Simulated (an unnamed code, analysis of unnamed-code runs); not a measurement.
# H_O in Al2O3 (R-3c), charge +1

How does the lattice of Al2O3 (R-3c) respond to H_O at charge +1, and which states lie at the filling edge? The model is a cell of 80 host atoms with 1 O taken out and 1 H put in.

Main program and level: unnamed code; plane-wave PAW DFT, r2SCAN; relaxation and single points of a defect supercell at fixed charge in a uniform background.

## 1. Set-up

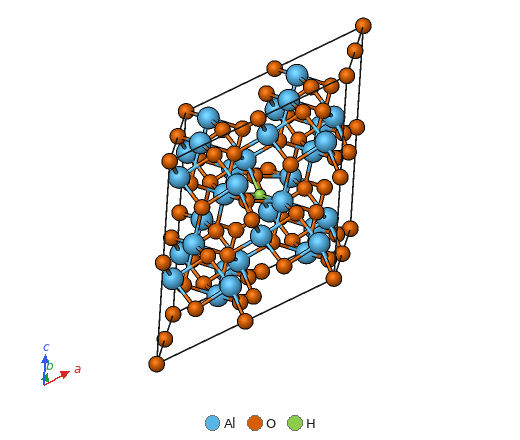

The cell as given, slightly off an axis (aluminium blue, oxygen orange, hydrogen green). Bonds to atoms that aren't drawn are left out. Some periodic images of atoms are drawn too.

The cell holds 80 atoms: 32 Al, 47 O and 1 H. Cell: a = 10.260 Å, b = 10.260 Å, c = 10.260 Å, α = 55.3°, β = 55.3°, γ = 55.3°. It derives from Al2O3 (space group R-3c). Nearest the centre at fractional (0.528, 0.375, 0.722): H60 at 0.00 Å, Al52 at 1.86 Å, Al74 at 1.86 Å, Al13 at 1.97 Å, Al11 at 1.97 Å, O6 at 2.52 Å, O39 at 2.52 Å, O18 at 2.62 Å. The cell carries charge +1.

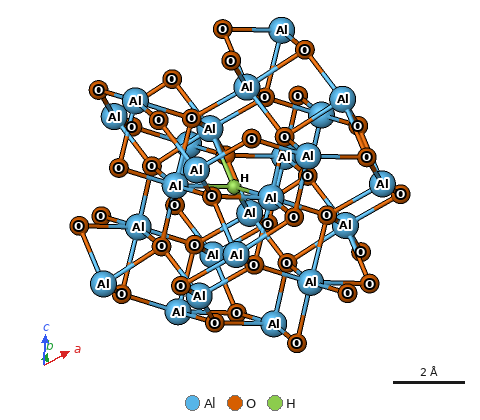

The atoms within 5 Å of the centre.

Coordinates:

```xyz
80
Lattice="4.7585 2.7473 8.6643 -4.7585 2.7473 8.6643 0.0000 -5.4947 8.6643" Properties=species:S:1:pos:R:3 pbc="T T T"
Al    0.0000    0.0000   11.0718
Al    0.0000    0.0000    4.5735
Al    0.0000    0.0000    8.4230
Al    0.0000    0.0000    1.9247
O    -0.9215    1.3737    7.5813
O     0.7289    1.4849    5.4152
O    -0.7289   -1.4849    7.5813
O     1.6504    0.1112    7.5813
O     0.9215   -1.3737    5.4152
O    -1.6504   -0.1112    5.4152
Al    0.0000   -2.7473   15.4039
Al    0.0000   -2.7473    8.9057
Al    0.0000   -2.7473   12.7552
Al    0.0000   -2.7473    6.2569
O    -0.9215   -1.3737   11.9135
O     0.7289   -1.2625    9.7474
O    -0.7289   -4.2322   11.9135
O     1.6504   -2.6361   11.9135
O     0.9215   -4.1210    9.7474
O    -1.6504   -2.8586    9.7474
Al   -2.3793    1.3737   15.4039
Al   -2.3793    1.3737    8.9057
Al   -2.3793    1.3737   12.7552
Al   -2.3793    1.3737    6.2569
O    -3.3008    2.7473   11.9135
O    -1.6504    2.8586    9.7474
O    -3.1082   -0.1112   11.9135
O    -0.7289    1.4849   11.9135
O    -1.4578    0.0000    9.7474
O    -4.0297    1.2625    9.7474
Al   -2.3793   -1.3737   19.7361
Al   -2.3793   -1.3737   13.2379
Al   -2.3793   -1.3737   17.0873
Al   -2.3793   -1.3737   10.5891
O    -3.3008    0.0000   16.2456
O    -1.6504    0.1112   14.0795
O    -3.1082   -2.8586   16.2456
O    -0.7289   -1.2625   16.2456
O    -1.4578   -2.7473   14.0795
O    -4.0297   -1.4849   14.0795
Al    2.3793    1.3737   15.4039
Al    2.3793    1.3737    8.9057
Al    2.3793    1.3737   12.7552
Al    2.3793    1.3737    6.2569
O     1.4578    2.7473   11.9135
O     3.1082    2.8586    9.7474
O     1.6504   -0.1112   11.9135
O     4.0297    1.4849   11.9135
O     3.3008    0.0000    9.7474
O     0.7289    1.2625    9.7474
Al    2.3793   -1.3737   19.7361
Al    2.3793   -1.3737   13.2379
Al    2.3793   -1.3737   17.0873
Al    2.3793   -1.3737   10.5891
O     1.4578    0.0000   16.2456
O     3.1082    0.1112   14.0795
O     1.6504   -2.8586   16.2456
O     4.0297   -1.2625   16.2456
O     3.3008   -2.7473   14.0795
H     0.7289   -1.4849   14.0795
Al    0.0000    2.7473   19.7361
Al    0.0000    2.7473   13.2379
Al    0.0000    2.7473   17.0873
Al    0.0000    2.7473   10.5891
O    -0.9215    4.1210   16.2456
O     0.7289    4.2322   14.0795
O    -0.7289    1.2625   16.2456
O     1.6504    2.8586   16.2456
O     0.9215    1.3737   14.0795
O    -1.6504    2.6361   14.0795
Al    0.0000    0.0000   24.0683
Al    0.0000    0.0000   17.5700
Al    0.0000    0.0000   21.4195
Al    0.0000    0.0000   14.9212
O    -0.9215    1.3737   20.5778
O     0.7289    1.4849   18.4117
O    -0.7289   -1.4849   20.5778
O     1.6504    0.1112   20.5778
O     0.9215   -1.3737   18.4117
O    -1.6504   -0.1112   18.4117
```

Screening for the image-charge correction: ε∞ = (3.26, 3.26, 3.22), ε0 = (9.13, 9.13, 11.02), computed on the host (DFPT, PBEsol, on the LDA cell), and a cell off the functional's own equilibrium shifts the ionic part.

The cell's shortest repeat is 9.5 Å.

## 2. Geometry, r2SCAN

Each atom starts 0.05 Å or so off its site in a random direction: a symmetric start keeps its symmetry, and would miss off-centre moves and Jahn–Teller distortions. Forces are taken at the zone centre alone. The cell holds 1 electron fewer than the neutral one, with a uniform background that keeps it neutral on the whole.

The input, qp1.relax_smeared/input.yaml:

```yaml
crystal:
  lattice:
    - [2.3792723, 1.37367352, 4.33216859]
    - [-2.3792723, 1.37367352, 4.33216859]
    - [0.0, -2.74734699, 4.3321686]
  atoms:
    - { symbol: Al, position: [0.85190335, 0.85190335, 0.85190335] }
    - { symbol: Al, position: [0.35190335, 0.35190335, 0.35190335] }
    - { symbol: Al, position: [0.64809665, 0.64809665, 0.64809665] }
    - { symbol: Al, position: [0.14809665, 0.14809665, 0.14809665] }
    - { symbol: O, position: [0.5563484, 0.9436516, 0.25] }
    - { symbol: O, position: [0.75, 0.4436516, 0.0563484] }
    - { symbol: O, position: [0.25, 0.5563484, 0.9436516] }
    - { symbol: O, position: [0.9436516, 0.25, 0.5563484] }
    - { symbol: O, position: [0.4436516, 0.0563484, 0.75] }
    - { symbol: O, position: [0.0563484, 0.75, 0.4436516] }
  supercell: [2, 2, 2]
  defects: [{ substitution: { at: 59, symbol: H } }]
total_charge: 1
basis:
  ecutwfc: 500
  xc_grid: 2
hamiltonian:
  xc: r2scan
kpoints:
  mp_grid: { grid: [1, 1, 1] }
scf:
  occupations: { method: fermi_dirac, width: 0.01 }
  max_iter: 100
output:
  forces: true
  charged_corrections: { epsilon: [3.26, 3.26, 3.22], static_epsilon: [9.13, 9.13, 11.02] }
relax:
  f_tol: 0.01
  max_steps: 80
  random_displacement: { amplitude: 0.05, seed: 8852 }
checkpoint:
  write: "../qp1.relax_smeared.run"
  compress: false
  write_wavefunctions: true
  write_every: 100000
```

Started as:

```console
dft run input.yaml --threads 4 --pin off --max-ram 14131MiB --backend cpu --events-out ev --progress --plain --runs-dir out
```

Numbers of over 12 decimals in the logs are rounded to 6 here.

Log:

```text
[... repeated set-up lines and file paths are left out, and long positions are rounded to six places ...]
Engine: dft, aarch64-unknown-linux-gnu
Pseudopotentials: kind: paw
Pseudopotential: Al, paw, valence charge 3, recommended cutoff 500 eV (meta_gga), Al.paw
Pseudopotential: O, paw, valence charge 6, recommended cutoff 500 eV (meta_gga), O.paw
Pseudopotential: H, paw, valence charge 1, recommended cutoff 500 eV (meta_gga), H.paw
Functional definition: r2SCAN
  parameter k0 = 0.174
  parameter k1 = 0.065
  parameter a1 = 4.9479
  exchange = r2scan_x(k0 = k0, k1 = k1, a1 = a1)
  correlation = r2scan_c
Crystal: 80 atoms, lattice volume = 679.633 Å³
Basis set: ecut = 500 eV, 17281 PW (Γ), exchange–correlation on 150×150×150 points (8 copies of the dense FFT grid, shifted against one another)
Bands: 269, of which v1, the nominal top of the filled ones, is band 189 counted from 1 (188 counted from 0)
Symmetry: 1 space group operations
k-points: 1
Non-local potential: Al, projectors of the file, l = 0: 2, l = 1: 2, l = 2: 1
Non-local potential: O, projectors of the file, l = 0: 2, l = 1: 2, l = 2: 1
Non-local potential: H, projectors of the file, l = 0: 2, l = 1: 1
PAW form: soft (Blöchl's): semilocal exchange-correlation on the pseudo side does not see the compensation charge
PAW frozen core: Al, regenerated for the run's functional (the file was generated under x = pbe(κ = 0.804, μ = 0.219515), c = pbe(β = 0.066725))
PAW frozen core: O, regenerated for the run's functional (the file was generated under x = pbe(κ = 0.804, μ = 0.219515), c = pbe(β = 0.066725))
PAW one-centre angular grid: Al, 302 points (default); XC on 160 Gauss nodes
PAW one-centre angular grid: O, 302 points (default); XC on 160 Gauss nodes
PAW one-centre angular grid: H, 302 points (default); XC on 160 Gauss nodes
Initial density: superposition of atomic densities (neutral atoms scaled as one to the charged cell's electrons: chi_scale 0, normalization atom), corrected by the library's trained network
Initial wavefunctions: pseudopotential atomic-orbital guess
Functional: x = r2scan, c = r2scan; τ floored in thin density (d = 2e-4 eV/Å³)
SCF iter   1: F=—  HF=-44173.111919 eV  |F-HF|=—  |Δ(HF+E_count)|=         —  Δρ=1.31e-2  dr2=1.52e0  dr2_τ=5.23e0  ethr=1.77e-3  ⟨swp⟩=7.0  Hψ=1331  notcnv=0  defer=57
preconditioner: auto → Resta (q_TF=auto, 2.474 Å⁻¹)  ε∞=3.2  [insulator: Δε(μ)=6.430 eV  Ē_g=18.844 eV  σ=0.010 eV  W_gap=1.00  n_scr=174 (ndim 8)  ℏωp=27.7 eV  f_vac=0.000  D(μ)=0.00/eV (n_scr^D=0)  ε∞_Penn≈3.2]
SCF iter   2: F=—  HF=-44176.885041 eV  |F-HF|=—  |Δ(HF+E_count)|=    3.77e0  Δρ=6.62e-3  dr2=3.13e-1  dr2_τ=2.13e-2  ethr=4.03e-4  ⟨swp⟩=3.0  Hψ=506  notcnv=0  defer=76
SCF iter   3: F=—  HF=-44176.833317 eV  |F-HF|=—  |Δ(HF+E_count)|=   5.17e-2  Δρ=1.98e-3  dr2=1.65e-2  dr2_τ=1.79e-3  ethr=8.29e-5  ⟨swp⟩=3.0  Hψ=343  notcnv=0  defer=76
SCF iter   4: F=—  HF=-44176.831959 eV  |F-HF|=—  |Δ(HF+E_count)|=   1.36e-3  Δρ=5.49e-4  dr2=1.77e-3  dr2_τ=1.55e-4  ethr=4.36e-6  ⟨swp⟩=2.0  Hψ=456  notcnv=0  defer=76
SCF iter   5: F=—  HF=-44176.832181 eV  |F-HF|=—  |Δ(HF+E_count)|=   2.22e-4  Δρ=2.35e-4  dr2=2.54e-4  dr2_τ=4.45e-5  ethr=4.67e-7  ⟨swp⟩=2.0  Hψ=386  notcnv=0  defer=76
SCF iter   6: F=—  HF=-44176.832154 eV  |F-HF|=—  |Δ(HF+E_count)|=   2.74e-5  Δρ=6.11e-5  dr2=2.44e-5  dr2_τ=1.29e-6  ethr=6.72e-8  ⟨swp⟩=2.0  Hψ=381  notcnv=0  defer=76
SCF iter   7: F=-44176.832151 eV  HF=-44176.832151 eV  |F-HF|=4.19e-8  |Δ(HF+E_count)|=   3.00e-6  Δρ=1.14e-5  dr2=6.08e-7  dr2_τ=9.27e-8  ethr=6.61e-10  ⟨swp⟩=3.0  Hψ=1009  notcnv=0
SCF 1 converged in 7 iterations: F = -44176.832151 eV  dr2 = 6.08e-7
  greatest PAW one-centre occupation: 0.868 electrons in one spin orbital (limit 2), on the O atom at site 54 (counted from 0), in its partial waves of l = 0
relax step   1: F+E_penalty+E_count = -44176.83215094 eV  Δ(F+E_penalty+E_count) = +0.000e0 eV  max|allowed force component| = 2.528e0 eV/Å  Δτ_max = 0.0000 Å  (7 SCF iters, dr2 threshold 2.50e-6 eV, accepted)
[... the SCF cycles and remarks between the steps are left out from here to the last step ...]
relax step   2: F+E_penalty+E_count = -44178.88048263 eV  Δ(F+E_penalty+E_count) = -2.048e0 eV  max|allowed force component| = 1.171e0 eV/Å  Δτ_max = 0.0976 Å  (6 SCF iters, dr2 threshold 1.00e-4 eV, accepted)
relax step   3: F+E_penalty+E_count = -44179.53197583 eV  Δ(F+E_penalty+E_count) = -6.515e-1 eV  max|allowed force component| = 7.145e-1 eV/Å  Δτ_max = 0.1978 Å  (5 SCF iters, dr2 threshold 8.57e-5 eV, accepted)
relax step   4: F+E_penalty+E_count = -44179.71822234 eV  Δ(F+E_penalty+E_count) = -1.862e-1 eV  max|allowed force component| = 1.020e-1 eV/Å  Δτ_max = 0.1405 Å  (5 SCF iters, dr2 threshold 1.00e-4 eV, accepted)
relax step   5: F+E_penalty+E_count = -44179.72136471 eV  Δ(F+E_penalty+E_count) = -3.142e-3 eV  max|allowed force component| = 3.118e-2 eV/Å  Δτ_max = 0.0087 Å  (5 SCF iters, dr2 threshold 6.51e-7 eV, accepted)
SCF iter   1: F=—  HF=-44179.721426 eV  |F-HF|=—  |Δ(HF+E_count)|=         —  Δρ=1.36e-4  dr2=2.16e-4  dr2_τ=6.87e-4  ethr=6.06e-7  ⟨swp⟩=4.0  Hψ=631  notcnv=0  defer=76
SCF iter   2: F=—  HF=-44179.721394 eV  |F-HF|=—  |Δ(HF+E_count)|=   3.29e-5  Δρ=7.78e-5  dr2=6.05e-5  dr2_τ=9.32e-7  ethr=5.71e-8  ⟨swp⟩=2.0  Hψ=451  notcnv=0  defer=76
SCF iter   3: F=—  HF=-44179.721692 eV  |F-HF|=—  |Δ(HF+E_count)|=   2.98e-4  Δρ=2.04e-5  dr2=2.22e-6  dr2_τ=3.78e-7  ethr=1.60e-8  ⟨swp⟩=2.0  Hψ=335  notcnv=0  defer=76
SCF iter   4: F=—  HF=-44179.721692 eV  |F-HF|=—  |Δ(HF+E_count)|=   1.90e-7  Δρ=8.30e-6  dr2=3.26e-7  dr2_τ=3.92e-8  ethr=5.88e-10  ⟨swp⟩=2.0  Hψ=366  notcnv=0  defer=76
SCF iter   5: F=-44179.721692 eV  HF=-44179.721692 eV  |F-HF|=2.74e-9  |Δ(HF+E_count)|=   9.30e-9  Δρ=2.05e-6  dr2=2.13e-8  dr2_τ=4.49e-9  ethr=2.65e-11  ⟨swp⟩=4.0  Hψ=769  notcnv=0
SCF 6 converged in 5 iterations: F = -44179.721692 eV  dr2 = 2.13e-8
relax step   6: F+E_penalty+E_count = -44179.72169186 eV  Δ(F+E_penalty+E_count) = -3.272e-4 eV  max|allowed force component| = 2.499e-3 eV/Å  Δτ_max = 0.0031 Å  (5 SCF iters, accepted)
NSCF: frozen V_eff on 1 k-points
the band table was solved once a step of the walk had ended and its energy, with any forces and stress, was formed, with the checks that follow a solve (1314 applications of the Hamiltonian). They found nothing against the state; [...]
iter 1 solved again at ethr=5.64e-12 eV; its pass at ethr=3.10e-3 eV (dr2=2.13e-8 eV) is discarded
SCF iter   1: F=—  HF=-44179.721692 eV  |F-HF|=—  |Δ(HF+E_count)|=         —  Δρ=2.05e-6  dr2=2.14e-8  dr2_τ=4.48e-9  ethr=5.64e-12  ⟨swp⟩=1.0  Hψ=749  notcnv=0
SCF iter   2: F=-44179.721692 eV  HF=-44179.721692 eV  |F-HF|=4.07e-10  |Δ(HF+E_count)|=   1.43e-9  Δρ=1.09e-6  dr2=6.29e-9  dr2_τ=4.08e-10  ethr=5.64e-12  ⟨swp⟩=3.0  Hψ=562  notcnv=0
SCF 7 converged in 2 iterations: F = -44179.721692 eV  dr2 = 6.29e-9
NSCF: frozen V_eff on 1 k-points
the band table was solved once a step of the walk had ended and its energy, with any forces and stress, was formed, with the checks that follow a solve (891 applications of the Hamiltonian). They found nothing against the state; [...]
SCF converged after 2 iterations
Free energy (F): -44179.721692 eV
Harris-Foulkes:  -44179.721692 eV  (|F-HF|=4.07e-10)
Internal energy: -44179.721692 eV  (E = F + TS)
E sigma→0 (E₀):  -44179.721692 eV
Fermi energy:    10.884592 eV
--- Per-component energies (eV) ---
  E_band       = 243.456338
  E_kinetic    = 9361.291320
  E_local      = -15876.500379  (includes V_loc(G=0)·N_el)
  E_nonlocal   = 2498.791436
  E_hartree    = 5950.092703
  E_xc         = -4735.549971
  E_vxc        = -6122.414741  (∫ρ·V_xc dr)
  E_paw        = -22692.109212  (= ΣΔE_a)
  E_vpaw       = -1888.555055  (= ΣTr[D̂ρ^β])
  E_aug_tail   = 0.048055  (compensation charges beyond the density's cutoff)
  E_vtau       = 370.610501  (kinetic-family band-sum trace: ∫τ·v_τ [+ j·A + Jᵃ·Aᵃ] dr)
  E_ewald      = -18682.360964
  E_core_change = -3.424680  (= ΣΔE_core)
  E_smearing   = -0.000000  (= −TS)
  E_closure    = 0.000000  (closes the sum)
  E_deformation_potential = 18.626778  (in the stress; not in F)
  Σ components = -44179.721692   (vs F -44179.721692, Δ=0.00e0)
--- Forces (eV/Å), atoms counted from 1 ---
  atom   1  Al     0.00000658     0.00033992     0.00020144
  atom   2  Al    -0.00011158     0.00024301     0.00056694
  [... 3 atoms left out ...]
  atom   6  O     -0.00000638     0.00078573     0.00040163
  [... 4 atoms left out ...]
  atom  11  Al    -0.00000218     0.00126964    -0.00249353
  [... 1 atom left out ...]
  atom  13  Al     0.00061975    -0.00004016     0.00247704
  [... 4 atoms left out ...]
  atom  18  O     -0.00059756    -0.00007474    -0.00045630
  [... 19 atoms left out ...]
  atom  38  O      0.00001147    -0.00014863     0.00036979
  atom  39  O      0.00125264     0.00055982    -0.00069992
  [... 12 atoms left out ...]
  atom  52  Al    -0.00121038    -0.00107752     0.00179285
  [... 4 atoms left out ...]
  atom  57  O     -0.00033819     0.00007091     0.00007003
  [... 2 atoms left out ...]
  atom  60  H     -0.00000740     0.00009894     0.00021409
  [... 13 atoms left out ...]
  atom  74  Al    -0.00024706    -0.00208016    -0.00129844
  [... 6 atoms left out ...]
  max |Σ_I F_I| component: 1.38e-3 eV/Å
--- Charged-cell corrections in eV (Makov–Payne, q = +1.000 e, ε = [9.130, 9.130, 11.020]) ---
  F (periodic)     = -44179.721692  (uncorrected; the corrections below are reported, never added to it)
  E_corr1          = +0.243304  (monopole, q²α_M/2ε̄L, of the cell on which ε is isotropic)
  F Makov-Payne    = -44179.478388  (F + E_corr1; no measured alignment; for a localised charge, not one spread in a band: unchecked)
  no potential alignment in this run, which stands beside a crystal: run the host's input off dft write-host-input, and read the two finished runs by dft place-levels (neither reads a slab, a wire or a sheet, whose cell leaves a vacuum)
--- Band table (eV) ---
  k-point 0: bands = ["-12.8914", "-11.9782", "-11.9070", "-11.8737", [... 261 left out ...] "21.4333", "21.4410", "21.4764", "21.5074"]
--- Relaxed structure (6 steps of the walk, 6 accepted, 0 SCFs on fresh bases) ---
  F+E_penalty+E_count = -44179.72169186 eV   max|allowed force component| = 2.499e-3 eV/Å
  atoms:
    - { symbol: Al, position: [0.426132, 0.425826, 0.426677] }
    - { symbol: Al, position: [0.174539, 0.174616, 0.178179] }
    [... 3 atoms left out ...]
    - { symbol: O, position: [0.377188, 0.225608, 0.020865] }
    [... 4 atoms left out ...]
    - { symbol: Al, position: [0.419002, 0.429475, 0.936922] }
    [... 1 atom left out ...]
    - { symbol: Al, position: [0.313007, 0.320102, 0.830912] }
    [... 4 atoms left out ...]
    - { symbol: O, position: [0.472185, 0.127742, 0.777796] }
    [... 19 atoms left out ...]
    - { symbol: O, position: [0.472124, 0.621834, 0.777736] }
    - { symbol: O, position: [0.229054, 0.523972, 0.872737] }
    [... 12 atoms left out ...]
    - { symbol: Al, position: [0.682636, 0.164983, 0.672223] }
    [... 4 atoms left out ...]
    - { symbol: O, position: [0.622483, 0.280842, 0.967142] }
    [... 2 atoms left out ...]
    - { symbol: H, position: [0.539533, 0.374786, 0.710382] }
    [... 13 atoms left out ...]
    - { symbol: Al, position: [0.577694, 0.584601, 0.567280] }
    [... 6 atoms left out ...]
```

The job ended after 58 s (4 threads of Arm Neoverse V1, shared host; peak memory 1.2 GiB).

The steps of the relaxation:

```csv
step,energy less that of the first step (eV),largest force component (eV/Å)
1,0.0000,2.5283
2,-2.0483,1.1710
3,-2.6998,0.7145
4,-2.8861,0.1020
5,-2.8892,0.0312
6,-2.8895,0.0025
```

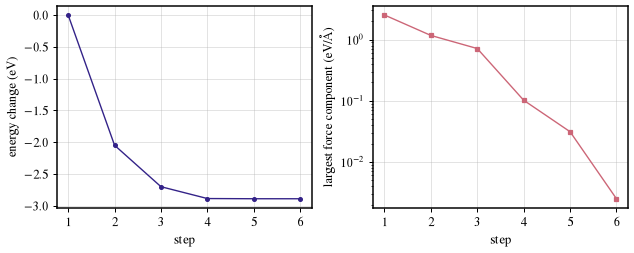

Energy and largest force along the relaxation.

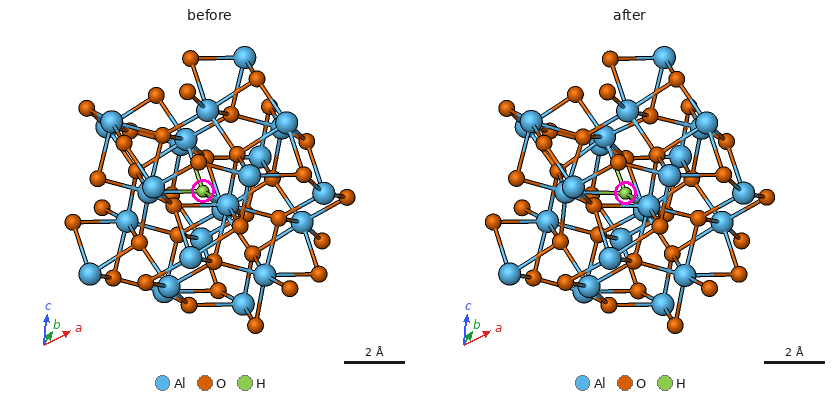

Before and after: the atoms that start within 5 Å of the centre. H60, which moves most, is ringed if it is among them.

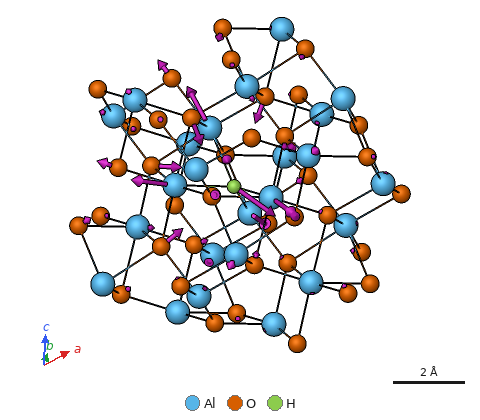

Displacements in the relaxation from the typed sites near the centre, exaggerated, the mean shift taken out; the longest in the cell stands for 0.11 Å.

The atoms that moved most (Å, from the sites as typed, ahead of the random displacement, the mean shift of all atoms taken out):

```csv
atom,dx,dy,dz,length
H60,0.056,0.097,0.000,0.112
Al74,-0.032,0.079,0.067,0.109
Al52,0.085,0.012,-0.067,0.109
Al11,-0.049,-0.066,0.068,0.107
Al13,-0.033,-0.076,-0.068,0.107
O6,-0.007,0.060,-0.009,0.061
O39,0.055,0.024,0.009,0.061
O57,-0.024,0.029,-0.037,0.053
```

The largest force component ends at 0.0025 eV/Å, within the tolerance of 0.01 eV/Å. The energy fell by 2.89 eV, counted from the randomly displaced start.

Neighbours of H60 at the end:

```csv
atom,distance (Å)
Al52,1.910
Al74,1.910
Al13,2.160
Al11,2.160
O6,2.563
O39,2.563
O18,2.614
O38,2.614
O47,2.641
O55,2.641
```

(Continued in part 2 of 2.)

[Logs are printed without paths, hosts, clocks, repeated set-up lines and the standing remarks that a program may print on its own settings, such as how far it seeks lower states.]

[Hosts, paths, dates, database ids (printed as entryN), source tags and the programs' standing remarks are cut or masked in the printed files.]

[A defect's name tells the site on which it was built; relaxed atoms can leave that site.]

[For some hosts the program warned that the k-mesh of the response run may be too coarse for force constants and the static dielectric constant; such warnings are not shown here.]
